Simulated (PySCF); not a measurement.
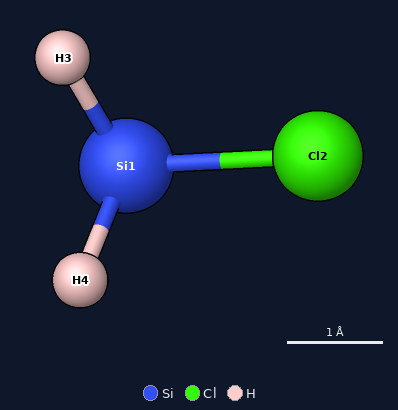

Figure 1. The input geometry (ball-and-stick view, seen on its broad side; atoms are numbered from 1 in the order of the input). Bond lengths as drawn: Cl–Si 2.18 Å and H–Si 1.48 to 1.56 Å.

Geometry relaxation of SiH2Cl (charge −1) (part 1 of 2)

SiH2Cl, charge −1, SMILES [SiH2-]Cl, computed with PBE0/6-31+G**, RKS (PySCF 2.14.0).

The atoms were displaced at random from an optimised geometry. Figures and captions count atoms from 1; the log counts them from 0 in places.

Input (input.py):
```python
# [SiH2-]Cl
from pyscf import gto, dft
from pyscf.geomopt.geometric_solver import kernel as optimise

molecule = gto.M(
    atom='''
Si  -0.470215   0.350621   0.347378
Cl   1.617010  -0.014536   0.840683
H   -1.017755  -1.026396   0.255188
H   -0.248908   0.696855  -1.156079
''',
    cart=True,
    max_memory=1860,
    verbose=4,
    spin=0,
    charge=-1,
    basis='6-31+g**',
)

calc0 = dft.RKS(molecule)
calc0.xc = 'pbe0'
calc0 = calc0.density_fit(auxbasis='def2-universal-jkfit')
converged, mol_eq = optimise(calc0, maxsteps=100)
print('converged:', converged)
print(mol_eq.tostring())

calc0.reset(mol_eq)
molecule = mol_eq
calc0.kernel()
energy = calc0.e_tot
print('E = %.10f Eh' % energy)
```

Machine: 1 thread of Arm Neoverse V1, 24 GiB of memory available, shared host.

Command:
```bash
OMP_NUM_THREADS=1 python input.py
```

Output:
```
PySCF version 2.14.0

[INPUT] num. atoms = 4
[INPUT] num. electrons = 34
[INPUT] charge = -1
[INPUT] spin (= nelec alpha-beta = 2S) = 0
[INPUT] symmetry False subgroup None
[INPUT] Mole.unit = angstrom
[INPUT] Cartesian GTO integrals (6d 10f)
[INPUT] Symbol           X                Y                Z      unit          X                Y                Z       unit  Magmom
[INPUT]  1 Si    -0.470215000000   0.350621000000   0.347378000000 AA   -0.888577569662   0.662577663521   0.656449281699 Bohr   0.0
[INPUT]  2 Cl     1.617010000000  -0.014536000000   0.840683000000 AA    3.055706040683  -0.027469058947   1.588660627578 Bohr   0.0
[INPUT]  3 H     -1.017755000000  -1.026396000000   0.255188000000 AA   -1.923278211907  -1.939607335349   0.482235430276 Bohr   0.0
[INPUT]  4 H     -0.248908000000   0.696855000000  -1.156079000000 AA   -0.470367950213   1.316865098534  -2.184672688361 Bohr   0.0

nuclear repulsion = 74.1637476350187
number of shells = 26
number of NR pGTOs = 126
number of NR cGTOs = 56
basis = 6-31+g**
ecp = {}
Create scanner for <class 'pyscf.df.grad.rks.Gradients'>
Create scanner for <class 'pyscf.df.df_jk.DFRKS'>

#|     Arguments passed to driver run_optimizer():      |#
customengine              <pyscf.geomopt.geometric_solver.PySCFEngine object>
maxiter                   100
----------------------------------------------------------
Custom engine selected.
Bonds will be generated from interatomic distances less than 1.20 times sum of covalent radii
12 internal coordinates being used (instead of 12 Cartesians)
Internal coordinate system (atoms numbered from 1):
Distance 1-2
Distance 1-3
Distance 1-4
Angle 2-1-3
Angle 2-1-4
Angle 3-1-4
Translation-X 1-4
Translation-Y 1-4
Translation-Z 1-4
Rotation-A 1-4
Rotation-B 1-4
Rotation-C 1-4
<class 'geometric.internal.Distance'> : 3
<class 'geometric.internal.Angle'> : 3
<class 'geometric.internal.TranslationX'> : 1
<class 'geometric.internal.TranslationY'> : 1
<class 'geometric.internal.TranslationZ'> : 1
<class 'geometric.internal.RotationA'> : 1
<class 'geometric.internal.RotationB'> : 1
<class 'geometric.internal.RotationC'> : 1
> ===== Optimization Info: ====
> Job type: Energy minimization
> Maximum number of optimization cycles: 100
> Initial / maximum trust radius (Angstrom): 0.100 / 0.300
> Convergence Criteria:
> Will converge when all 5 criteria are reached:
>  |Delta-E| < 1.00e-06
>  RMS-Grad  < 3.00e-04
>  Max-Grad  < 4.50e-04
>  RMS-Disp  < 1.20e-03
>  Max-Disp  < 1.80e-03
> === End Optimization Info ===

Geometry optimization cycle 1
Cartesian coordinates (Angstrom)
 Atom        New coordinates             dX        dY        dZ
  Si  -0.470215   0.350621   0.347378    0.000000  0.000000  0.000000
  Cl   1.617010  -0.014536   0.840683   -0.000000  0.000000  0.000000
   H  -1.017755  -1.026396   0.255188    0.000000  0.000000  0.000000
   H  -0.248908   0.696855  -1.156079    0.000000  0.000000  0.000000

WARN: Mole.unit (angstrom) is changed to Bohr

New geometry
   1 Si    -0.470215000000   0.350621000000   0.347378000000 AA   -0.888577569662   0.662577663521   0.656449281699 Bohr
   2 Cl     1.617010000000  -0.014536000000   0.840683000000 AA    3.055706040683  -0.027469058947   1.588660627578 Bohr
   3 H     -1.017755000000  -1.026396000000   0.255188000000 AA   -1.923278211907  -1.939607335349   0.482235430276 Bohr
   4 H     -0.248908000000   0.696855000000  -1.156079000000 AA   -0.470367950213   1.316865098534  -2.184672688361 Bohr

******** <class 'pyscf.scf.hf.DFRKS_Scanner'> ********
method = DFRKS_Scanner
initial guess = minao
damping factor = 0
level_shift factor = 0
DIIS = <class 'pyscf.scf.diis.CDIIS'>
diis_start_cycle = 1
diis_space = 8
diis_damp = 0
SCF conv_tol = 1e-09
SCF conv_tol_grad = None
SCF max_cycles = 50
direct_scf = False
XC library pyscf.dft.libxc version 7.0.0
    S. Lehtola, C. Steigemann, M. J.T. Oliveira, and M. A.L. Marques.,  SoftwareX 7, 1–5 (2018)
XC functionals = pbe0
radial grids:
    Treutler-Ahlrichs [JCP 102, 346 (1995); DOI:10.1063/1.469408] (M4) radial grids

becke partition: Becke, JCP 88, 2547 (1988); DOI:10.1063/1.454033
pruning grids: <function nwchem_prune>
grids dens level: 3
symmetrized grids: False
atomic radii adjust function: <function treutler_atomic_radii_adjust>
small_rho_cutoff = 0
Set gradient conv threshold to 3.16228e-05
Initial guess from minao.
tot grids = 57680
******** <class 'pyscf.df.df.DF'> ********
auxbasis = def2-universal-jkfit
init E= -750.449865488175
  HOMO = -0.198275424413717  LUMO = -0.0456113991064768  gap/eV = 4.15420
cycle= 1 E= -750.607802990477  delta_E= -0.158  |g|= 0.244  |ddm|= 1.81
  HOMO = 0.038859601540171  LUMO = 0.161237796050135  gap/eV = 3.33008
cycle= 2 E= -750.61691820414  delta_E= -0.00912  |g|= 0.245  |ddm|= 1.02
  HOMO = 0.00934884034940531  LUMO = 0.150185755325053  gap/eV = 3.83237
cycle= 3 E= -750.635834665132  delta_E= -0.0189  |g|= 0.0183  |ddm|= 0.412
  HOMO = 7.67097687148777e-06  LUMO = 0.146253915908872  gap/eV = 3.97956
cycle= 4 E= -750.635955709687  delta_E= -0.000121  |g|= 0.00801  |ddm|= 0.0564
  HOMO = 0.00122427736723019  LUMO = 0.146488105889668  gap/eV = 3.95283
cycle= 5 E= -750.635980550123  delta_E= -2.48e-05  |g|= 0.0021  |ddm|= 0.0197
  HOMO = 0.00070802081750454  LUMO = 0.146269567140767  gap/eV = 3.96093
cycle= 6 E= -750.635982157327  delta_E= -1.61e-06  |g|= 0.000384  |ddm|= 0.00551
  HOMO = 0.000665524906429127  LUMO = 0.14622243078519  gap/eV = 3.96081
cycle= 7 E= -750.63598223098  delta_E= -7.37e-08  |g|= 6.43e-05  |ddm|= 0.00196
  HOMO = 0.000651454689585051  LUMO = 0.14621568153543  gap/eV = 3.96100
cycle= 8 E= -750.635982233228  delta_E= -2.25e-09  |g|= 1.15e-05  |ddm|= 0.000351
  HOMO = 0.000650185893188215  LUMO = 0.146215038146396  gap/eV = 3.96102
cycle= 9 E= -750.635982233312  delta_E= -8.41e-11  |g|= 2.7e-06  |ddm|= 8.16e-05
  HOMO = 0.000650558210758767  LUMO = 0.146215104998461  gap/eV = 3.96101
Extra cycle  E= -750.635982233315  delta_E= -3.18e-12  |g|= 1.82e-06  |ddm|= 1.47e-05
converged SCF energy = -750.635982233315

******** <class 'pyscf.grad.rhf.Gradients_Scanner'> for <class 'pyscf.scf.hf.DFRKS_Scanner'> ********
unit = Eh/Bohr
grid_response = False
--------------- DFRKS_Scanner gradients ---------------
         x                y                z
0 Si     0.0125180913    -0.0336953800    -0.0026615156
1 Cl    -0.0129456912     0.0069669358    -0.0016224887
2 H    -0.0008705664     0.0183028156     0.0075486520
3 H     0.0012963113     0.0084303611    -0.0032573239
----------------------------------------------
cycle 1: E = -750.635982233  dE = -750.636  norm(grad) = 0.0446545
Step    0 : Gradient = 2.233e-02/3.604e-02 (rms/max) Energy = -750.6359822333
Hessian Eigenvalues: 5.00000e-02 5.00000e-02 5.00000e-02 ... 1.60000e-01 1.75510e-01 2.03269e-01

Geometry optimization cycle 2
Cartesian coordinates (Angstrom)
 Atom        New coordinates             dX        dY        dZ
  Si  -0.506252   0.442147   0.377125   -0.036037  0.091526  0.029747
  Cl   1.601544  -0.051350   0.831278   -0.015466 -0.036814 -0.009405
   H  -0.949509  -1.019348   0.209800    0.068246  0.007048 -0.045388
   H  -0.265572   0.634894  -1.131344   -0.016664 -0.061961  0.024735
New geometry
   1 Si    -0.506252243368   0.442147440268   0.377125336470 AA   -0.956678089912   0.835537568785   0.712663600563 Bohr
   2 Cl     1.601544006158  -0.051349884516   0.831278258853 AA    3.026479548078  -0.097037218263   1.570888242538 Bohr
   3 H     -0.949508832298  -1.019348111331   0.209800467064 AA   -1.794311645899  -1.926288756008   0.396465423557 Bohr
   4 H     -0.265572401730   0.634894208677  -1.131344107908 AA   -0.501859105513   1.199776172472  -2.137930516587 Bohr

******** <class 'pyscf.scf.hf.DFRKS_Scanner'> ********
method = DFRKS_Scanner
initial guess = minao
damping factor = 0
level_shift factor = 0
DIIS = <class 'pyscf.scf.diis.CDIIS'>
diis_start_cycle = 1
diis_space = 8
diis_damp = 0
SCF conv_tol = 1e-09
SCF conv_tol_grad = None
SCF max_cycles = 50
direct_scf = False
XC library pyscf.dft.libxc version 7.0.0
    S. Lehtola, C. Steigemann, M. J.T. Oliveira, and M. A.L. Marques.,  SoftwareX 7, 1–5 (2018)
XC functionals = pbe0
radial grids:
    Treutler-Ahlrichs [JCP 102, 346 (1995); DOI:10.1063/1.469408] (M4) radial grids

becke partition: Becke, JCP 88, 2547 (1988); DOI:10.1063/1.454033
pruning grids: <function nwchem_prune>
grids dens level: 3
symmetrized grids: False
atomic radii adjust function: <function treutler_atomic_radii_adjust>
small_rho_cutoff = 0
Set gradient conv threshold to 3.16228e-05
tot grids = 57680
******** <class 'pyscf.df.df.DF'> ********
auxbasis = def2-universal-jkfit
init E= -750.625688624816
  HOMO = -0.0165915187849777  LUMO = 0.14362022795285  gap/eV = 4.35958
cycle= 1 E= -750.640433874087  delta_E= -0.0147  |g|= 0.0232  |ddm|= 0.175
  HOMO = -0.0142746846979769  LUMO = 0.144900005524303  gap/eV = 4.33136
cycle= 2 E= -750.640555197267  delta_E= -0.000121  |g|= 0.0199  |ddm|= 0.0836
  HOMO = -0.0141886767428252  LUMO = 0.144707961267532  gap/eV = 4.32380
cycle= 3 E= -750.640696626074  delta_E= -0.000141  |g|= 0.00256  |ddm|= 0.0339
  HOMO = -0.0141231001054107  LUMO = 0.144720483942421  gap/eV = 4.32235
cycle= 4 E= -750.640698730102  delta_E= -2.1e-06  |g|= 0.000771  |ddm|= 0.00577
  HOMO = -0.0140550175152629  LUMO = 0.144739355832227  gap/eV = 4.32101
cycle= 5 E= -750.640698952536  delta_E= -2.22e-07  |g|= 0.000155  |ddm|= 0.00178
  HOMO = -0.0140717474327108  LUMO = 0.144735838109826  gap/eV = 4.32137
cycle= 6 E= -750.640698962165  delta_E= -9.63e-09  |g|= 2.87e-05  |ddm|= 0.000352
  HOMO = -0.0140649885399355  LUMO = 0.144738308260192  gap/eV = 4.32126
cycle= 7 E= -750.640698962519  delta_E= -3.54e-10  |g|= 9.68e-06  |ddm|= 0.000109
  HOMO = -0.0140678743297036  LUMO = 0.144737484261617  gap/eV = 4.32131
Extra cycle  E= -750.640698962535  delta_E= -1.69e-11  |g|= 8.14e-06  |ddm|= 3.52e-05
converged SCF energy = -750.640698962535

******** <class 'pyscf.grad.rhf.Gradients_Scanner'> for <class 'pyscf.scf.hf.DFRKS_Scanner'> ********
unit = Eh/Bohr
grid_response = False
--------------- DFRKS_Scanner gradients ---------------
         x                y                z
0 Si     0.0071841201    -0.0035782745     0.0005925394
1 Cl    -0.0091833198     0.0017884181    -0.0026780598
2 H     0.0011930241     0.0018391687     0.0006849675
3 H     0.0008122034    -0.0000530835     0.0013953406
----------------------------------------------
cycle 2: E = -750.640698963  dE = -0.00471673  norm(grad) = 0.0129366
Step    1 : Displace = 7.704e-02/1.028e-01 (rms/max) Trust = 1.000e-01 (=) Grad = 6.468e-03/9.732e-03 (rms/max) E (change) = -750.6406989625 (-4.717e-03) Quality = 1.053
Hessian Eigenvalues: 5.00000e-02 5.00000e-02 5.00000e-02 ... 1.65054e-01 1.73621e-01 2.18727e-01

Geometry optimization cycle 3
Cartesian coordinates (Angstrom)
 Atom        New coordinates             dX        dY        dZ
  Si  -0.506138   0.448877   0.377297    0.000115  0.006729  0.000172
  Cl   1.626896  -0.053327   0.848908    0.025352 -0.001978  0.017630
   H  -0.957381  -1.020094   0.199747   -0.007872 -0.000746 -0.010053
   H  -0.283436   0.631046  -1.138877   -0.017863 -0.003848 -0.007533
New geometry
   1 Si    -0.506137504122   0.448876808766   0.377297345243 AA   -0.956461264162   0.848254232236   0.712988650035 Bohr
   2 Cl     1.626895952832  -0.053327471357   0.848908062673 AA    3.074387784016  -0.100774315779   1.604203743387 Bohr
   3 H     -0.957380565894  -1.020093821863   0.199747094115 AA   -1.809187066521  -1.927697944682   0.377467302056 Bohr
   4 H     -0.283435826409   0.631045710999  -1.138877043657 AA   -0.535616085802   1.192503565869  -2.152165702066 Bohr

******** <class 'pyscf.scf.hf.DFRKS_Scanner'> ********
method = DFRKS_Scanner
initial guess = minao
damping factor = 0
level_shift factor = 0
DIIS = <class 'pyscf.scf.diis.CDIIS'>
diis_start_cycle = 1
diis_space = 8
diis_damp = 0
SCF conv_tol = 1e-09
SCF conv_tol_grad = None
SCF max_cycles = 50
direct_scf = False
XC library pyscf.dft.libxc version 7.0.0
    S. Lehtola, C. Steigemann, M. J.T. Oliveira, and M. A.L. Marques.,  SoftwareX 7, 1–5 (2018)
XC functionals = pbe0
radial grids:
    Treutler-Ahlrichs [JCP 102, 346 (1995); DOI:10.1063/1.469408] (M4) radial grids

becke partition: Becke, JCP 88, 2547 (1988); DOI:10.1063/1.454033
pruning grids: <function nwchem_prune>
grids dens level: 3
symmetrized grids: False
atomic radii adjust function: <function treutler_atomic_radii_adjust>
small_rho_cutoff = 0
Set gradient conv threshold to 3.16228e-05
tot grids = 57680
******** <class 'pyscf.df.df.DF'> ********
auxbasis = def2-universal-jkfit
init E= -750.635537012353
  HOMO = -0.0165149719168891  LUMO = 0.143400700955794  gap/eV = 4.35153
cycle= 1 E= -750.641089614034  delta_E= -0.00555  |g|= 0.00758  |ddm|= 0.0549
  HOMO = -0.0168275705643497  LUMO = 0.143078916077677  gap/eV = 4.35128
cycle= 2 E= -750.641096622065  delta_E= -7.01e-06  |g|= 0.00681  |ddm|= 0.0232
  HOMO = -0.0168206464625937  LUMO = 0.143085025270168  gap/eV = 4.35125
cycle= 3 E= -750.641112582291  delta_E= -1.6e-05  |g|= 0.000873  |ddm|= 0.0114
  HOMO = -0.0167382651903987  LUMO = 0.143130125648882  gap/eV = 4.35024
cycle= 4 E= -750.641112796707  delta_E= -2.14e-07  |g|= 0.000158  |ddm|= 0.00153
  HOMO = -0.0167080465302591  LUMO = 0.14313953767781  gap/eV = 4.34967
cycle= 5 E= -750.641112805727  delta_E= -9.02e-09  |g|= 5.49e-05  |ddm|= 0.000474
  HOMO = -0.0167208207297476  LUMO = 0.143134754416358  gap/eV = 4.34989
cycle= 6 E= -750.641112807035  delta_E= -1.31e-09  |g|= 9.9e-06  |ddm|= 0.000138
  HOMO = -0.0167192078909189  LUMO = 0.143135565374974  gap/eV = 4.34987
cycle= 7 E= -750.641112807088  delta_E= -5.28e-11  |g|= 1.84e-06  |ddm|= 3.89e-05
  HOMO = -0.0167194990146911  LUMO = 0.14313554565072  gap/eV = 4.34988
Extra cycle  E= -750.641112807089  delta_E= -1.14e-12  |g|= 1.27e-06  |ddm|= 8.94e-06
converged SCF energy = -750.641112807089

******** <class 'pyscf.grad.rhf.Gradients_Scanner'> for <class 'pyscf.scf.hf.DFRKS_Scanner'> ********
unit = Eh/Bohr
grid_response = False
--------------- DFRKS_Scanner gradients ---------------
         x                y                z
0 Si     0.0041766299     0.0001173262     0.0006859122
1 Cl    -0.0036840092     0.0007697071    -0.0006201597
2 H    -0.0000600793    -0.0006131620    -0.0003622086
3 H    -0.0004261750    -0.0002775896     0.0002929916
----------------------------------------------
cycle 3: E = -750.641112807  dE = -0.000413845  norm(grad) = 0.00577345
Step    2 : Displace = 1.973e-02/3.097e-02 (rms/max) Trust = 1.414e-01 (+) Grad = 2.887e-03/4.234e-03 (rms/max) E (change) = -750.6411128071 (-4.138e-04) Quality = 1.253
Hessian Eigenvalues: 4.99989e-02 5.00000e-02 5.00000e-02 ... 1.66215e-01 1.86115e-01 1.96433e-01

Geometry optimization cycle 4
Cartesian coordinates (Angstrom)
 Atom        New coordinates             dX        dY        dZ
  Si  -0.514119   0.448858   0.376619   -0.007982 -0.000018 -0.000678
  Cl   1.637402  -0.052654   0.851109    0.010506  0.000673  0.002201
   H  -0.961437  -1.021331   0.199532   -0.004057 -0.001237 -0.000215
   H  -0.282301   0.631857  -1.139967    0.001135  0.000811 -0.001090
New geometry
   1 Si    -0.514119428025   0.448858445393   0.376618879558 AA   -0.971544914285   0.848219530491   0.711706535706 Bohr
   2 Cl     1.637401937076  -0.052654021374   0.851109388864 AA    3.094241216907  -0.099501679754   1.608363646998 Bohr
   3 H     -0.961437368212  -1.021331152816   0.199531911613 AA   -1.816853311844  -1.930036161308   0.377060666059 Bohr
   4 H     -0.282301099555   0.631856555234  -1.139966562290 AA   -0.533471762822   1.194035839404  -2.154224593891 Bohr

******** <class 'pyscf.scf.hf.DFRKS_Scanner'> ********
method = DFRKS_Scanner
initial guess = minao
damping factor = 0
level_shift factor = 0
DIIS = <class 'pyscf.scf.diis.CDIIS'>
diis_start_cycle = 1
diis_space = 8
diis_damp = 0
SCF conv_tol = 1e-09
SCF conv_tol_grad = None
SCF max_cycles = 50
direct_scf = False
XC library pyscf.dft.libxc version 7.0.0
    S. Lehtola, C. Steigemann, M. J.T. Oliveira, and M. A.L. Marques.,  SoftwareX 7, 1–5 (2018)
XC functionals = pbe0
radial grids:
    Treutler-Ahlrichs [JCP 102, 346 (1995); DOI:10.1063/1.469408] (M4) radial grids
```

Time and hardware: the PySCF run behind this (4 atoms in its input) took 17 s of wall time on one thread of Arm Neoverse V1. The machine was shared with other jobs, which can slow a run.
